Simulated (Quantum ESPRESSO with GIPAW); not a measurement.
# Reading a static ¹³C powder pattern: C₆H₁₂N₃P

C₆H₁₂N₃P, trigonal, space group R3m (No. 160). The magnetic shielding tensors come from a GIPAW calculation (PBE, Quantum ESPRESSO), with the atoms as given. The plot shows what one of the C sites, C(2), would give in a powder that doesn't spin, from the shielding tensor alone; couplings to other nuclei are left out, and 1.1 ppm of broadening is added. No reference line is used, so all values count from the isotropic shift.

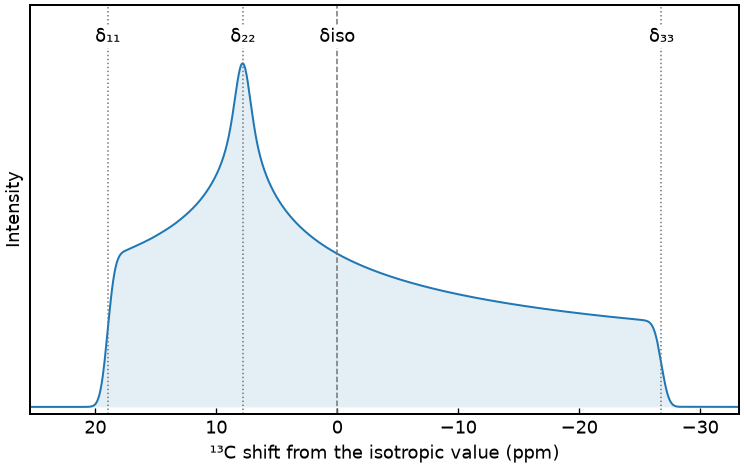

C(2) has one N, two H and one P at 1.08 to 1.86 Å. The pattern's two ends give δ₁₁ = 19.0 ppm and δ₃₃ = −26.8 ppm, its peak δ₂₂ = 7.8 ppm. The span is 45.8 ppm and the skew 0.51. Fast spinning at the magic angle would gather all this into one line at zero, the mean of the three.

Measured cost of this study's runs, whether or not they are used above (PBE, PH12C6N3, 22 atoms, k-mesh 4×4×4, cutoff 55 Ry), all on 4 MPI ranks of Arm Neoverse V2, shared host:

| program | run | wall time |
| --- | --- | --- |
| Quantum ESPRESSO's pw.x | SCF | 43 s |
| Quantum ESPRESSO's gipaw.x | NMR shieldings | 9.4 min |

Each time is that of one step. Some steps read the files of earlier runs, which need not all be listed here.

[This study's Quantum ESPRESSO runs used a patched development version (8.0dev).]
